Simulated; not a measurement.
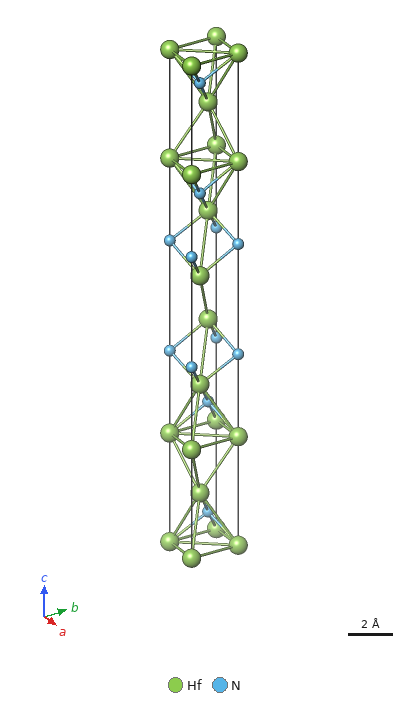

**Figure 1.** The structure (ball-and-stick view of the cell 3 times as large as that of the calculation, set on its symmetry axes, seen slightly off an axis). Near neighbours in the crystal (not all of them lie inside the picture): Hf has 12 Hf at 3.12 to 3.21 Å and 3 N at 2.29 Å; Hf has 12 Hf at 3.20 to 3.21 Å and 6 N at 2.24 Å; N has 6 Hf at 2.24 to 2.29 Å.

Hf3N2: single-point calculation

Hf3N2 (R-3m, 5 atoms in the cell), computed with DFT r2SCAN, scalar-relativistic, plane waves, PAW, no spin polarisation.

The structure derives from a Materials Project entry. It belongs to a series of runs on one base structure; here: structure listed in a database for this formula (R-3m, No. 166).

**The input**
```yaml
crystal:
  lattice:
    - [1.5994260774, 0.9234290764, 7.7548432223]
    - [-1.5994260774, 0.9234290764, 7.7548432223]
    - [0.0, -1.8468581527, 7.7548432223]
  atoms:
    - { symbol: Hf, position: [0.77941866, 0.77941866, 0.77941866] }
    - { symbol: Hf, position: [0.22058134, 0.22058134, 0.22058134] }
    - { symbol: Hf, position: [0.0, 0.0, 0.0] }
    - { symbol: "N", position: [0.61191553, 0.61191553, 0.61191553] }
    - { symbol: "N", position: [0.38808447, 0.38808447, 0.38808447] }
basis:
  ecutwfc: 500
kpoints:
  mp_grid: { grid: [6, 6, 6] }
hamiltonian:
  xc: r2scan
scf:
  occupations: { method: gaussian, width: 0.1 }
  lower_state_search: "off"
output:
  forces: true
  stress: true
  eigenvalues: true
```

Launch command:
```bash
dft run input.yaml --threads 1 --pin off --max-ram 3072MiB --backend cpu --events-out ev --progress --plain --runs-dir out
```

**Log**
```
basis.fft_grid_basis auto: the FFT boxes are laid along the combinations [[1, 0, -1], [0, 1, -1], [0, 0, 1]] of the cell's own vectors, 3.199, 3.199 and 7.972 Å long. The dense box has 24×24×60 points. Along the cell's own vectors, as sized, it would have 60×60×60, 6.25 times as many. Of the 12 symmetry operations that the crystal satisfies within crystal.symmetry.tolerance (time reversal apart; of a slab, those that keep its plane) the dense box along the cell's own vectors carries 12, and the one as laid loses 8 of those. basis.fft_grid_basis: typed keeps the cell's own vectors: state it where this run's energies or levels are differenced outside the engine with another run's, or held beside a run that keeps those vectors.
Engine: dft, aarch64-unknown-linux-gnu
Pseudopotentials: kind: paw
Pseudopotential: Hf, paw, valence charge 26, recommended cutoff 500 eV (meta_gga), Hf.paw
Pseudopotential: N, paw, valence charge 5, recommended cutoff 500 eV (meta_gga), N.paw
Functional definition: r2SCAN
  parameter k0 = 0.174
  parameter k1 = 0.065
  parameter a1 = 4.9479
  exchange = r2scan_x(k0 = k0, k1 = k1, a1 = a1)
  correlation = r2scan_c
Crystal: 5 atoms, lattice volume = 68.721 Å³
Basis set: ecut = 500 eV, 1733 PW (Γ), FFT grids on a1−a3, a2−a3, a3, exchange–correlation on 96×96×240 points (64 copies of the dense FFT grid, shifted against one another)
Bands: 53, of which v1, the nominal top of the filled ones, is band 44 counted from 1 (43 counted from 0)
Symmetry: 12 space group operations
Space group: R-3m (ITA 166), of the structure as read, at distance tolerance 4.1e-5 Å
k-points: 32 of 216
Non-local potential: Hf, projectors of the file, l = 0: 3, l = 1: 2, l = 2: 2, l = 3: 3
Non-local potential: N, projectors of the file, l = 0: 2, l = 1: 2, l = 2: 1
PAW form: soft (Blöchl's): semilocal exchange-correlation on the pseudo side does not see the compensation charge
PAW frozen core: Hf, regenerated for the run's functional (the file was generated under x = pbe(κ = 0.804, μ = 0.2195149727645171), c = pbe(β = 0.06672455060314922))
PAW frozen core: N, regenerated for the run's functional (the file was generated under x = pbe(κ = 0.804, μ = 0.2195149727645171), c = pbe(β = 0.06672455060314922))
PAW one-centre angular grid: Hf, 974 points (default); XC on 160 Gauss nodes
PAW one-centre angular grid: N, 302 points (default); XC on 160 Gauss nodes
Initial density: superposition of atomic densities (neutral atoms: chi_scale 0, normalization atom), corrected by the library's trained network
Initial wavefunctions: pseudopotential atomic-orbital guess
Functional: x = r2scan, c = r2scan; τ floored in thin density (d = 2e-4 eV/Å³)
SCF iter   1: F=-47976.443994 eV  HF=-47976.786752 eV  |F-HF|=3.43e-1  |Δ(HF+E_count)|=         —  Δρ=1.40e-2  dr2=4.81e-1  dr2_τ=2.77e-1  ethr=1.77e-3  ⟨swp⟩=4.6  Hψ=5160  notcnv=0  defer=8
preconditioner: auto → Kerker (q_TF=auto, 2.843 Å⁻¹)  [metal: Δε(μ)=0.084 eV  Ē_g=18.851 eV  σ=0.100 eV  W_gap=0.45  n_scr=30 (ndim 8)  ℏωp=40.6 eV  f_vac=0.000  D(μ)=1.68/eV (n_scr^D=4)]
SCF iter   2: F=-47976.685198 eV  HF=-47976.872038 eV  |F-HF|=1.87e-1  |Δ(HF+E_count)|=   8.53e-2  Δρ=8.97e-3  dr2=2.31e-1  dr2_τ=3.64e-3  ethr=5.46e-4  ⟨swp⟩=2.0  Hψ=3215  notcnv=0  defer=113
SCF iter   3: F=-47976.774089 eV  HF=-47976.860912 eV  |F-HF|=8.68e-2  |Δ(HF+E_count)|=   1.11e-2  Δρ=5.50e-3  dr2=1.05e-1  dr2_τ=1.34e-3  ethr=2.63e-4  ⟨swp⟩=2.0  Hψ=2503  notcnv=0  defer=113
SCF iter   4: F=-47976.848742 eV  HF=-47976.853863 eV  |F-HF|=5.12e-3  |Δ(HF+E_count)|=   7.05e-3  Δρ=1.83e-3  dr2=6.72e-3  dr2_τ=1.43e-4  ethr=1.19e-4  ⟨swp⟩=2.0  Hψ=2119  notcnv=0  defer=113
SCF iter   5: F=-47976.852563 eV  HF=-47976.853278 eV  |F-HF|=7.16e-4  |Δ(HF+E_count)|=   5.84e-4  Δρ=7.59e-4  dr2=8.57e-4  dr2_τ=4.51e-5  ethr=7.63e-6  ⟨swp⟩=2.0  Hψ=2681  notcnv=0  defer=113
SCF iter   6: F=-47976.852381 eV  HF=-47976.853486 eV  |F-HF|=1.10e-3  |Δ(HF+E_count)|=   2.07e-4  Δρ=5.84e-4  dr2=3.19e-4  dr2_τ=3.85e-5  ethr=9.74e-7  ⟨swp⟩=2.0  Hψ=3119  notcnv=0  defer=113
SCF iter   7: F=-47976.853112 eV  HF=-47976.853121 eV  |F-HF|=9.22e-6  |Δ(HF+E_count)|=   3.65e-4  Δρ=2.17e-4  dr2=3.88e-5  dr2_τ=4.39e-6  ethr=3.62e-7  ⟨swp⟩=2.0  Hψ=3110  notcnv=0  defer=113
SCF iter   8: F=-47976.853122 eV  HF=-47976.853130 eV  |F-HF|=7.19e-6  |Δ(HF+E_count)|=   8.66e-6  Δρ=1.05e-4  dr2=1.09e-5  dr2_τ=1.06e-6  ethr=4.41e-8  ⟨swp⟩=2.0  Hψ=3104  notcnv=0  defer=113
SCF iter   9: F=-47976.853128 eV  HF=-47976.853129 eV  |F-HF|=1.43e-7  |Δ(HF+E_count)|=   9.39e-7  Δρ=2.84e-5  dr2=6.79e-7  dr2_τ=1.16e-7  ethr=1.24e-8  ⟨swp⟩=2.0  Hψ=2606  notcnv=0  defer=113
SCF iter  10: F=-47976.853129 eV  HF=-47976.853129 eV  |F-HF|=4.96e-8  |Δ(HF+E_count)|=   1.62e-7  Δρ=1.02e-5  dr2=9.83e-8  dr2_τ=1.63e-9  ethr=1.14e-10  ⟨swp⟩=8.3  Hψ=8163  notcnv=0
SCF 1 converged in 10 iterations: F = -47976.853129 eV  dr2 = 9.83e-8
  greatest PAW one-centre occupation: 0.998 electrons in one spin orbital (limit 2), on the Hf atom at site 2 (counted from 0), in its partial waves of l = 3
```

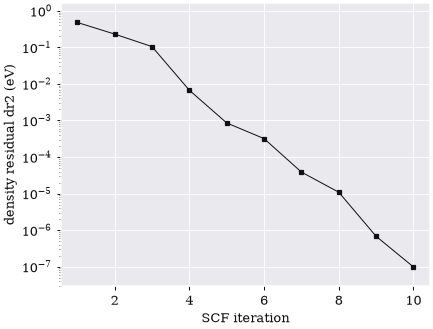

**Figure 2.** Convergence of the self-consistent field: density residual dr2 against the SCF iteration. The residual falls at every step.

```
SCF converged after 10 iterations
Free energy (F): -47976.853129 eV
Harris-Foulkes:  -47976.853129 eV  (|F-HF|=4.96e-8)
Internal energy: -47976.843803 eV  (E = F + TS)
E sigma→0 (E₀):  -47976.848466 eV
Entropy (-TS):   -0.009326 eV (-1.865 meV/atom)
Fermi energy:    22.082420 eV
--- Per-component energies (eV) ---
  E_band       = 323.498433
  E_kinetic    = 1538.510081
  E_local      = -14656.405378  (includes V_loc(G=0)·N_el)
  E_nonlocal   = -3654.893567
  E_hartree    = 6936.492164
  E_xc         = -972.945425
  E_vxc        = -1053.331001  (∫ρ·V_xc dr)
  E_paw        = -21114.377817  (= ΣΔE_a)
  E_vpaw       = 4223.955300  (= ΣTr[D̂ρ^β])
  E_aug_tail   = 0.000032  (compensation charges beyond the density's cutoff)
  E_vtau       = 52.682045  (kinetic-family band-sum trace: ∫τ·v_τ [+ j·A + Jᵃ·Aᵃ] dr)
  E_ewald      = -16054.129329
  E_core_change = 0.905436  (= ΣΔE_core)
  E_smearing   = -0.009326  (= −TS)
  E_closure    = -0.000000  (closes the sum)
  Σ components = -47976.853129   (vs F -47976.853129, Δ=0.00e0)
--- Forces (eV/Å), atoms counted from 1 ---
  atom   1  Hf     0.00000000     0.00000000     0.10474153
  atom   2  Hf     0.00000000    -0.00000000    -0.10474153
  atom   3  Hf     0.00000000     0.00000000     0.00000000
  atom   4  N      0.00000000     0.00000000     0.03002681
  atom   5  N      0.00000000    -0.00000000    -0.03002681
  max |Σ_I F_I| component: 9.25e-18 eV/Å
--- Stress (GPa, compression-positive) ---
        2.025606       0.000000      -0.000000
        0.000000       2.025606      -0.000000
       -0.000000      -0.000000       1.478723
  P = ⅓ Tr σ = 1.8433 GPa (18.433 kbar)
--- Band table (eV; the first three rows and the last of 32) ---
  k-point 0: bands = ["-42.4805", "-41.5234", "-41.4841", "-10.8088", "-10.2993", "-10.2993", "-9.9165", "-9.3672", "-9.2820", "-9.2820", "-9.2135", "-9.2135", "4.3177", "5.7630", "9.1302", "9.1302", "9.1328", "9.1821", "9.1898", "9.1898", "9.2137", "10.0719", "10.0797", "10.0797", "10.0886", "10.0887", "10.0887", "10.0947", "10.0951", "10.1259", "10.1259", "10.1342", "10.1342", "10.1690", "10.1709", "13.7925", "16.3494", "16.3494", "16.6226", "18.2227", "18.2227", "18.6689", "22.2027", "22.7197", "22.9542", "22.9542", "24.0547", "24.0547", "24.2612", "24.2612", "24.9173", "26.0797", "26.5230"]
  k-point 1: bands = ["-42.4700", "-41.5112", "-41.4765", "-10.7599", "-10.5042", "-10.3395", "-9.8433", "-9.4798", "-9.3876", "-9.3286", "-9.3251", "-9.2417", "4.7071", "5.6729", "9.1394", "9.1418", "9.1454", "9.1767", "9.1869", "9.1879", "9.1961", "10.0731", "10.0864", "10.0868", "10.0878", "10.0978", "10.0982", "10.1030", "10.1120", "10.1202", "10.1223", "10.1298", "10.1312", "10.1539", "10.1564", "14.4930", "15.7260", "16.5292", "16.5404", "17.3491", "17.8973", "19.4312", "20.7901", "22.1150", "23.5650", "23.6382", "24.1869", "24.2017", "24.4986", "25.5911", "25.7468", "26.3354", "26.6460"]
  k-point 2: bands = ["-42.4489", "-41.4855", "-41.4627", "-10.8726", "-10.6569", "-10.4191", "-9.8071", "-9.7569", "-9.6084", "-9.4081", "-9.3839", "-9.2999", "5.2367", "5.6874", "9.1519", "9.1591", "9.1640", "9.1646", "9.1863", "9.1885", "9.2023", "10.0727", "10.0918", "10.0951", "10.1031", "10.1082", "10.1107", "10.1143", "10.1180", "10.1222", "10.1267", "10.1279", "10.1327", "10.1409", "10.1431", "14.6093", "15.5732", "16.1902", "16.5252", "17.0279", "17.6992", "19.8399", "20.1346", "21.5077", "22.5149", "24.8350", "24.8749", "25.2615", "25.6090", "26.4479", "26.7391", "27.3384", "27.4340"]
  k-point 31: bands = ["-42.4805", "-41.5239", "-41.4836", "-10.8397", "-10.2993", "-10.2993", "-9.7849", "-9.4704", "-9.2811", "-9.2811", "-9.2143", "-9.2143", "4.3874", "5.6778", "9.1302", "9.1302", "9.1309", "9.1759", "9.1898", "9.1898", "9.2137", "10.0575", "10.0766", "10.0843", "10.0843", "10.0848", "10.0848", "10.0885", "10.1276", "10.1276", "10.1283", "10.1316", "10.1316", "10.1690", "10.1709", "14.1274", "15.7796", "16.3897", "16.3897", "18.1302", "18.1302", "20.0864", "20.9856", "22.6353", "22.6353", "23.6538", "23.6548", "24.9045", "24.9045", "25.1866", "25.1866", "25.9357", "25.9357"]
```

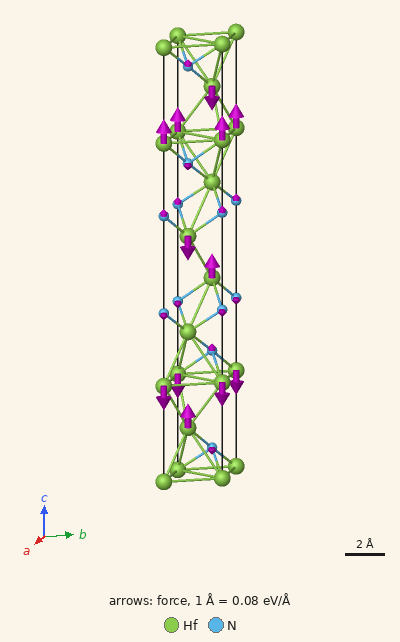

**Figure 3.** Forces on the atoms as pink arrows (ball-and-stick view of the cell 3 times as large as that of the calculation, set on its symmetry axes, seen slightly off an axis). The largest act on Hf1, Hf2 (0.10 eV/Å). Atoms are counted from 1 in the order of the input and aren't labelled in the picture. The geometry is not a stationary point of this energy.

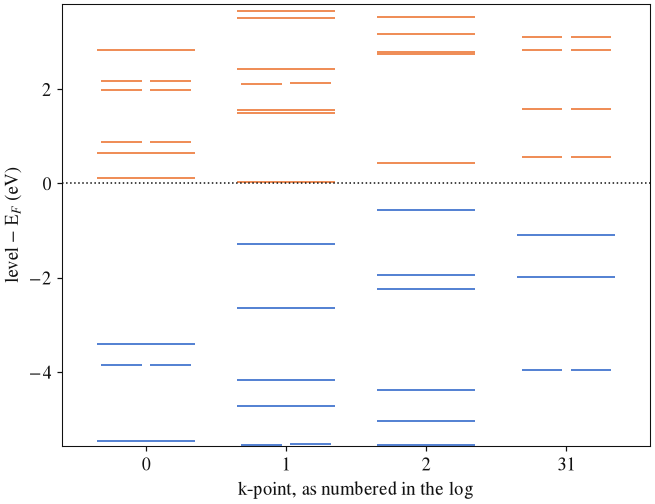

**Figure 4.** Kohn–Sham levels near the Fermi level (dotted) at the few k-points that the log prints; levels within 0.02 eV of each other stand side by side. The system is metallic on the full mesh.

**Summary**

```csv
quantity,value
outcome,converged
space group (tolerance 0.01 Å),R-3m (166)
electrons treated,88
free energy,−47976.8531 eV
Fermi energy,22.082 eV
gap on the k-point mesh,none (metallic)
pressure,1.84 GPa
largest force (length of the vector),0.105 eV/Å
hardware,"1 thread of Arm Neoverse V2, 24 GiB of memory available, shared host"
wall time,18 s
peak memory,0.54 GiB
```

**Remarks**

Spin–orbit coupling is left out, which matters for Hf.
